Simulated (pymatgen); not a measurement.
# Neutron powder lines of YbGaGe

YbGaGe, hexagonal, space group P6₃/mmc (No. 194), a = 4.245 Å and c = 16.618 Å (computed by DFT). This is a computed pattern, not a measured one: kinematic neutron intensities for neutrons of 1.225 Å from 5° to 50°, with the atoms at rest, nuclear scattering alone. Lines under 0.5 % of the strongest are left out.

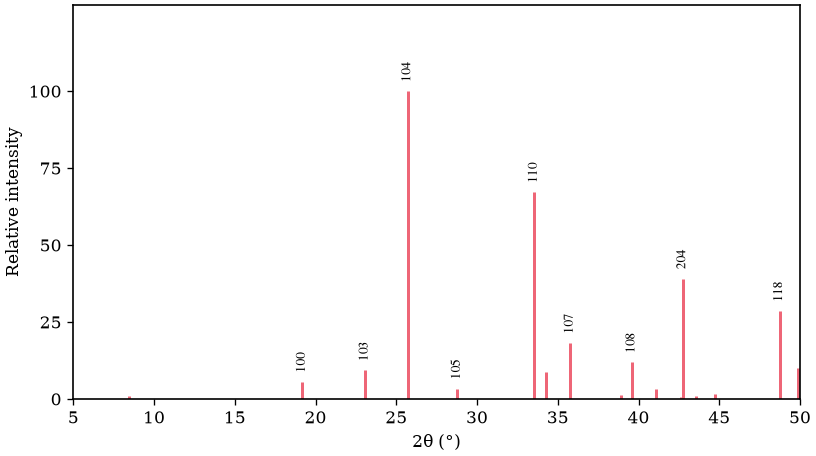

The strongest line is (104) at 2θ = 25.71°, which by Bragg's law belongs to a spacing of 2.753 Å. The next strongest, (110) at 33.55°, reaches 67 % of it. Towards low angles the pattern ends with (002) at 8.46°, from planes 8.309 Å apart. (104) gathers 12 equivalent planes, which helps it to its height in a powder.

Measured cost: 1.5 s on 1 thread of Intel Xeon 6975P-C (Granite Rapids), shared host (pymatgen, neutron powder pattern, YbGaGe).
